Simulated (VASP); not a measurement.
# Neighbours in Se, shell by shell

Selenium (Se) in the trigonal space group P3₁21, with a = 4.497 Å and c = 4.990 Å. Cell and atoms were relaxed with r²SCAN in VASP.

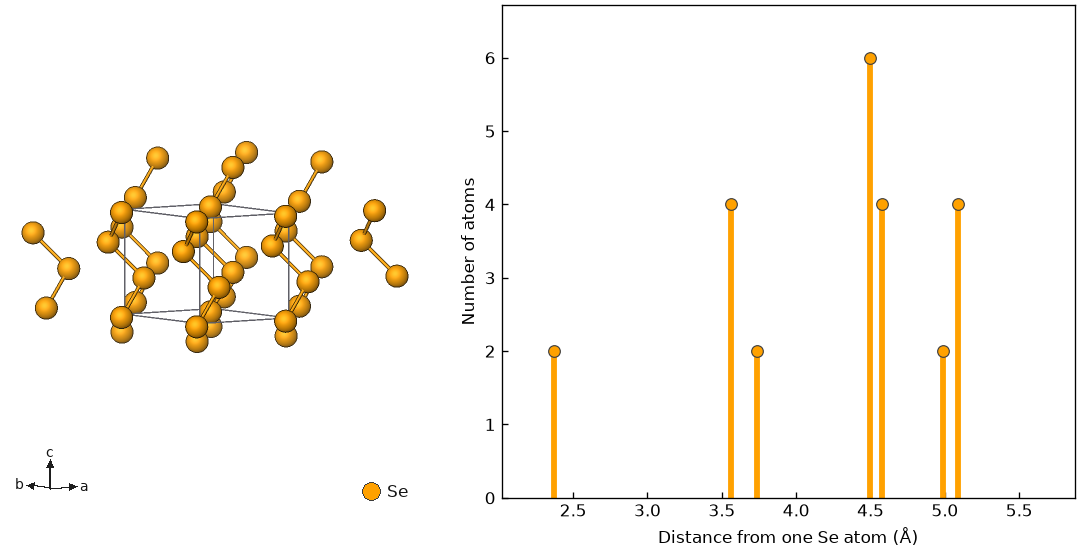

Counting outward from one Se, the atoms come in shells: 2 Se at 2.37 Å, 4 Se at 3.56 Å, 2 Se at 3.73 Å and 6 Se at 4.50 Å. These are the distances at which a pair distribution function of the crystal peaks.

```
distance (Å)  element  atoms
       2.374       Se      2
       3.558       Se      4
       3.733       Se      2
       4.497       Se      6
       4.578       Se      4
       4.990       Se      2
       5.085       Se      4
```

The relaxed cell's volume is 6.7 % larger than the measured one.

Cost of the run (VASP, cell relaxation, r2SCAN, Se, 3 atoms, k-mesh 6×6×5, cutoff 520 eV): 6.9 min of wall time on 2 MPI ranks of AMD EPYC 7R43 (Zen 3), shared host.
